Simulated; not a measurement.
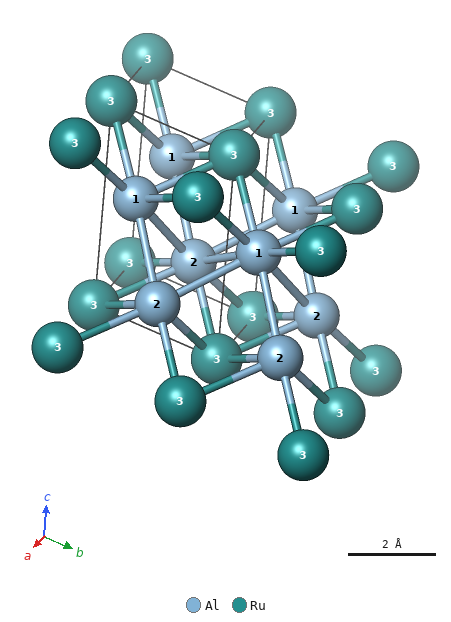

Figure 1. The structure as given in the input (ball-and-stick view of the reduced cell, repeated 2 × 2 × 1, seen slightly off an axis; atoms are numbered from 1 in the order of the input). An atom can appear more than once, as a periodic image.

## Run report: Al2Ru, single-point calculation

System: Al2Ru (P1, 3 atoms in the cell).
Method: DFT r2SCAN, scalar-relativistic, plane waves, PAW, no spin polarisation.

The structure derives from a Materials Project entry. It belongs to a series of runs on one base structure; here: cell sheared at random, sigma 0.01, atoms nudged by 0.01 A. Figures and captions count atoms from 1; the log counts them from 0 in places.

### The input
```yaml
crystal:
  lattice:
    - [-1.5443888053, 1.5864743355, 4.2273335327]
    - [1.5921604716, -1.5435646272, 4.2291308317]
    - [1.5307931376, 1.5299689595, -4.2114712864]
  atoms:
    - { symbol: Al, position: [0.6613882783, 0.6590800096, 0.0022407635] }
    - { symbol: Al, position: [0.339156481, 0.3369778726, -0.0054896683] }
    - { symbol: Ru, position: [-0.0005447592, 0.0039421178, 0.0032489047] }
basis:
  ecutwfc: 500
kpoints:
  mp_grid: { grid: [16, 16, 16] }
hamiltonian:
  xc: r2scan
scf:
  occupations: { method: gaussian, width: 0.15 }
output:
  forces: true
  stress: true
  eigenvalues: true
  write_density: true
  write_potential: true
  elf: true
  volumetric_format: npy
```

Run on 2 threads of AMD EPYC (Zen 3), 64 GiB of memory available, shared host.

Command:
```bash
dft run input.yaml --threads 2 --pin off --max-ram 5120MiB --backend cpu --events-out ev --progress --plain --runs-dir out
```

### Log
```
Engine: dft, x86_64-unknown-linux-gnu
Pseudopotentials: kind: paw
Pseudopotential: Al, paw, valence charge 3, recommended cutoff 500 eV (meta_gga), Al.paw
Pseudopotential: Ru, paw, valence charge 16, recommended cutoff 500 eV (meta_gga), Ru.paw
Functional definition: r2SCAN
  parameter k0 = 0.174
  parameter k1 = 0.065
  parameter a1 = 4.9479
  exchange = r2scan_x(k0 = k0, k1 = k1, a1 = a1)
  correlation = r2scan_c
Crystal: 3 atoms, lattice volume = 41.148 Å³
Basis set: ecut = 500 eV, 1059 PW (Γ), exchange–correlation on 144×144×144 points (64 copies of the dense FFT grid, shifted against one another)
Bands: 15, of which v1, the nominal top of the filled ones, is band 11 counted from 1 (10 counted from 0)
Symmetry: 1 space group operations
Space group: P1 (ITA 1), of the structure as read, at distance tolerance 3.5e-5 Å
k-points: 2052 of 4096 (time reversal used)
Non-local potential: Al, projectors of the file, l = 0: 2, l = 1: 2, l = 2: 1
Non-local potential: Ru, projectors of the file, l = 0: 3, l = 1: 2, l = 2: 2, l = 3: 1
PAW form: soft (Blöchl's): semilocal exchange-correlation on the pseudo side does not see the compensation charge
PAW frozen core: Al, regenerated for the run's functional (the file was generated under x = pbe(κ = 0.804, μ = 0.2195149727645171), c = pbe(β = 0.06672455060314922))
PAW frozen core: Ru, regenerated for the run's functional (the file was generated under x = pbe(κ = 0.804, μ = 0.2195149727645171), c = pbe(β = 0.06672455060314922))
PAW one-centre angular grid: Al, 302 points (default); XC on 160 Gauss nodes
PAW one-centre angular grid: Ru, 590 points (default); XC on 160 Gauss nodes
Initial density: superposition of atomic densities (neutral atoms: chi_scale 0, normalization atom), corrected by the library's trained network
Initial wavefunctions: pseudopotential atomic-orbital guess
Functional: x = r2scan, c = r2scan; τ floored in thin density (d = 2e-4 eV/Å³)
SCF iter   1: F=—  HF=-6973.742658 eV  |F-HF|=—  |Δ(HF+E_count)|=         —  Δρ=8.51e-3  dr2=1.64e-2  dr2_τ=3.62e-2  ethr=1.77e-3  ⟨swp⟩=5.1  Hψ=167250  notcnv=0
preconditioner: auto → Kerker (q_TF=auto, 2.458 Å⁻¹)  [metal: Δε(μ)=0.072 eV  Ē_g=7.790 eV  σ=0.150 eV  W_gap=0.26  n_scr=10 (ndim 8)  ℏωp=21.7 eV  f_vac=0.000  D(μ)=0.12/eV (n_scr^D=0)]
SCF iter   2: F=—  HF=-6973.766429 eV  |F-HF|=—  |Δ(HF+E_count)|=   2.38e-2  Δρ=4.88e-3  dr2=6.65e-3  dr2_τ=1.45e-4  ethr=7.45e-5  ⟨swp⟩=2.2  Hψ=66269  notcnv=0
SCF iter   3: F=—  HF=-6973.765069 eV  |F-HF|=—  |Δ(HF+E_count)|=   1.36e-3  Δρ=1.76e-3  dr2=1.43e-3  dr2_τ=2.46e-4  ethr=3.02e-5  ⟨swp⟩=2.3  Hψ=50006  notcnv=0
SCF iter   4: F=—  HF=-6973.764801 eV  |F-HF|=—  |Δ(HF+E_count)|=   2.68e-4  Δρ=4.88e-4  dr2=5.88e-5  dr2_τ=6.31e-6  ethr=6.50e-6  ⟨swp⟩=2.7  Hψ=49421  notcnv=0
SCF iter   5: F=—  HF=-6973.764791 eV  |F-HF|=—  |Δ(HF+E_count)|=   1.00e-5  Δρ=1.15e-4  dr2=6.66e-6  dr2_τ=2.80e-7  ethr=2.67e-7  ⟨swp⟩=2.3  Hψ=51441  notcnv=0
SCF iter   6: F=—  HF=-6973.764789 eV  |F-HF|=—  |Δ(HF+E_count)|=   2.03e-6  Δρ=2.60e-5  dr2=3.05e-7  dr2_τ=1.22e-8  ethr=3.03e-8  ⟨swp⟩=2.1  Hψ=43481  notcnv=0
SCF iter   7: F=-6973.764789 eV  HF=-6973.764789 eV  |F-HF|=7.35e-10  |Δ(HF+E_count)|=   3.21e-8  Δρ=4.00e-6  dr2=6.60e-9  dr2_τ=2.58e-10  ethr=4.55e-10  ⟨swp⟩=7.9  Hψ=182266  notcnv=0
SCF 1 converged in 7 iterations: F = -6973.764789 eV  dr2 = 6.60e-9
  greatest PAW one-centre occupation: 0.997 electrons in one spin orbital (limit 2), on the Ru atom at site 2 (counted from 0), in its partial waves of l = 1
```

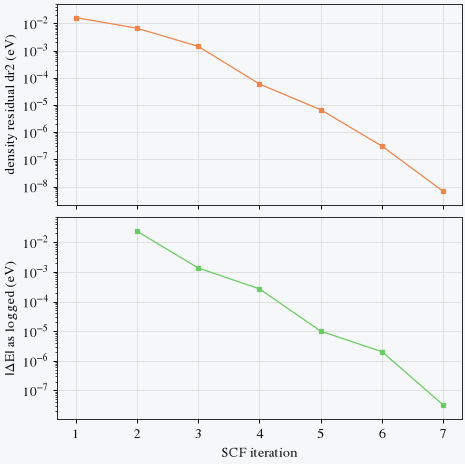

Figure 2. Convergence of the self-consistent field: density residual dr2 and size of the energy change against the SCF iteration. The residual falls at every step.

```
SCF converged after 7 iterations
Free energy (F): -6973.764789 eV
Harris-Foulkes:  -6973.764789 eV  (|F-HF|=7.35e-10)
Internal energy: -6973.763187 eV  (E = F + TS)
E sigma→0 (E₀):  -6973.763988 eV
Entropy (-TS):   -0.001602 eV (-0.534 meV/atom)
Fermi energy:    14.085336 eV
--- Per-component energies (eV) ---
  E_band       = -161.481219
  E_kinetic    = 566.741886
  E_local      = -2144.625284  (includes V_loc(G=0)·N_el)
  E_nonlocal   = 362.396275
  E_hartree    = 801.131270
  E_xc         = -260.648174
  E_vxc        = -333.826875  (∫ρ·V_xc dr)
  E_paw        = -4425.988571  (= ΣΔE_a)
  E_vpaw       = -236.212633  (= ΣTr[D̂ρ^β])
  E_aug_tail   = 0.000086  (compensation charges beyond the density's cutoff)
  E_vtau       = 21.783088  (kinetic-family band-sum trace: ∫τ·v_τ [+ j·A + Jᵃ·Aᵃ] dr)
  E_ewald      = -1872.339504
  E_core_change = -0.431172  (= ΣΔE_core)
  E_smearing   = -0.001602  (= −TS)
  E_closure    = 0.000000  (closes the sum)
  Σ components = -6973.764789   (vs F -6973.764789, Δ=0.00e0)
--- Forces (eV/Å), atoms counted from 1 ---
  atom   1  Al     0.01501557    -0.08036524    -0.02680630
  atom   2  Al     0.14925935     0.05976671     0.02696367
  atom   3  Ru    -0.16427357     0.02059843    -0.00015744
  max |Σ_I F_I| component: 1.35e-6 eV/Å
--- Stress (GPa, compression-positive) ---
        0.044996       1.320192      -2.096385
        1.320192       0.500287      -1.889732
       -2.096386      -1.889733      -0.323562
  P = ⅓ Tr σ = 0.0739 GPa (0.739 kbar)
--- Band table (eV; the first three rows and the last of 2052) ---
  k-point 0: bands = ["-60.7377", "-29.9785", "-29.9697", "-29.9032", "2.5186", "8.3223", "10.1479", "11.8650", "11.9372", "11.9823", "12.9436", "16.5936", "18.8244", "20.5306", "20.5867"]
  k-point 1: bands = ["-60.7370", "-29.9836", "-29.9747", "-29.9021", "2.6559", "8.4429", "10.2033", "11.2761", "11.7518", "12.6614", "12.7814", "16.5633", "18.3523", "19.8630", "20.3114"]
  k-point 2: bands = ["-60.7348", "-29.9982", "-29.9890", "-29.8990", "3.0620", "8.7837", "10.3720", "10.7677", "11.2627", "12.3010", "13.4236", "16.5046", "17.7025", "18.7949", "19.8434"]
  k-point 2051: bands = ["-60.7377", "-29.9786", "-29.9698", "-29.9059", "4.4381", "5.1645", "9.9661", "11.3186", "12.3136", "12.3757", "12.9701", "17.4190", "17.5056", "20.5729", "20.9176"]
```

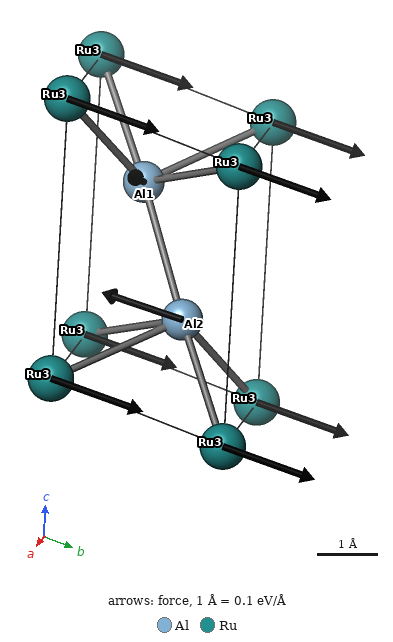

Figure 3. Forces on the atoms as black arrows (ball-and-stick view of the reduced cell, seen slightly off an axis; atoms are numbered from 1 in the order of the input). The largest act on Ru3 (0.17 eV/Å); Al2 (0.16 eV/Å); Al1 (0.09 eV/Å). The geometry is not a stationary point of this energy.

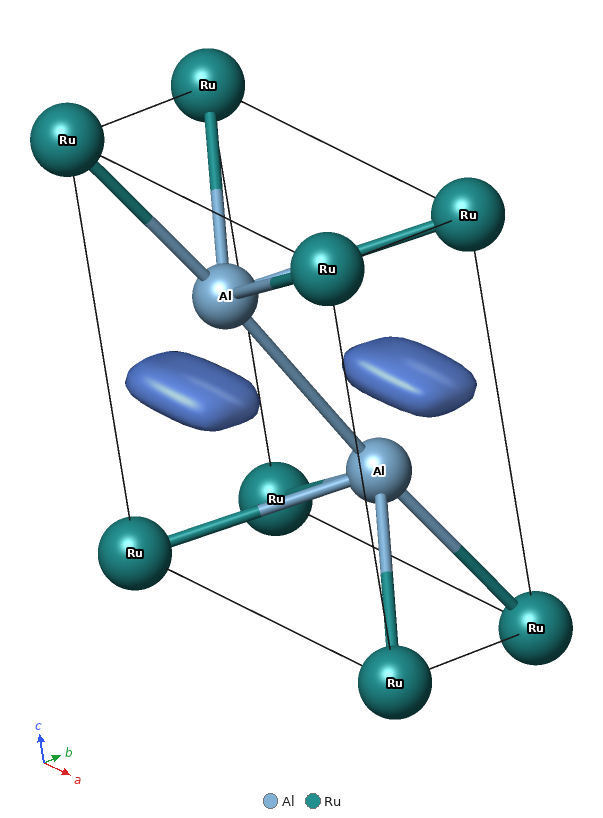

Figure 4. Isosurface of the ELF at 0.65 (blue), seen slightly off an axis. Core shells and regions of very low density are left out. Sticks mark near contacts. The outline is the cell set on symmetry axes. Along the contacts the grid gives the following. Al–Ru (2.54 Å): the ELF is about 0.40 at the midpoint (no localised pair between them). Al–Al (2.68 Å): the ELF is about 0.60 at the midpoint. Core electrons are frozen (PAW), so the fields are smoothed inside the atomic spheres.

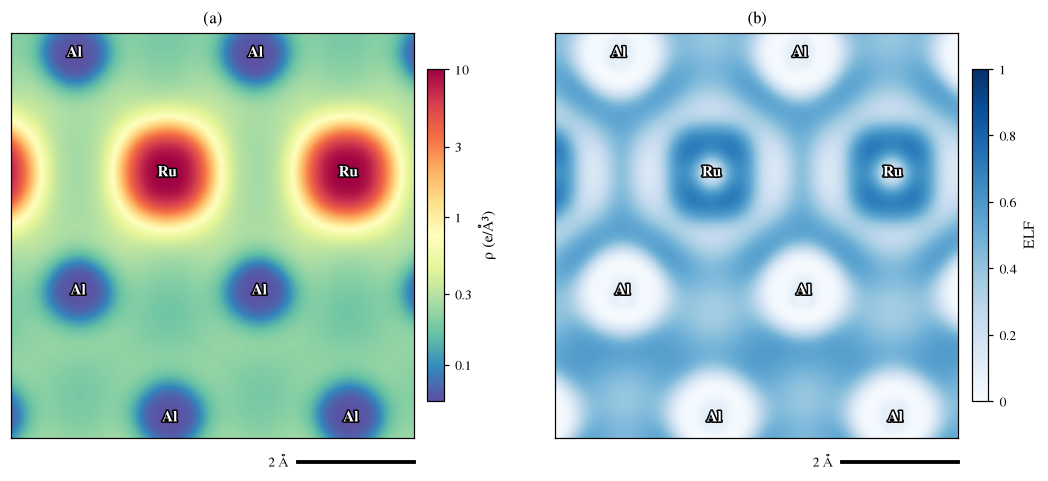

Figure 5. (a) valence charge density (pseudo); (b) electron localisation function on the (011) plane of the conventional cell. Al–Ru (2.54 Å): the density is about 0.4 e/Å³ at the midpoint; the ELF is about 0.40 at the midpoint; no shared electron pair. Al–Al (2.69 Å): the density is about 0.22 e/Å³ at the midpoint; the ELF is about 0.55 at the midpoint; no shared electron pair. Al–Ru (2.60 Å): the density is about 0.36 e/Å³ at the midpoint; the ELF is about 0.40 at the midpoint (no localised pair between them). Away from the nuclei the density in this plane falls to 0.17 e/Å³ at its lowest. The strong features right at Ru lie inside the PAW spheres (semicore, d or f shells) and say nothing about bonding.

### Key numbers

```json
{"quantity": "outcome", "value": "converged"}
{"quantity": "space group (tolerance 0.01 Å)", "value": "P1 (1)"}
{"quantity": "electrons treated", "value": "22"}
{"quantity": "free energy", "value": "−6973.7648 eV"}
{"quantity": "Fermi energy", "value": "14.085 eV"}
{"quantity": "gap on the k-point mesh", "value": "none (metallic)"}
{"quantity": "pressure", "value": "0.07 GPa"}
{"quantity": "largest force (length of the vector)", "value": "0.166 eV/Å"}
{"quantity": "wall time", "value": "2.8 min (CPU time 5.5 min)"}
{"quantity": "peak memory", "value": "2.1 GiB"}
```
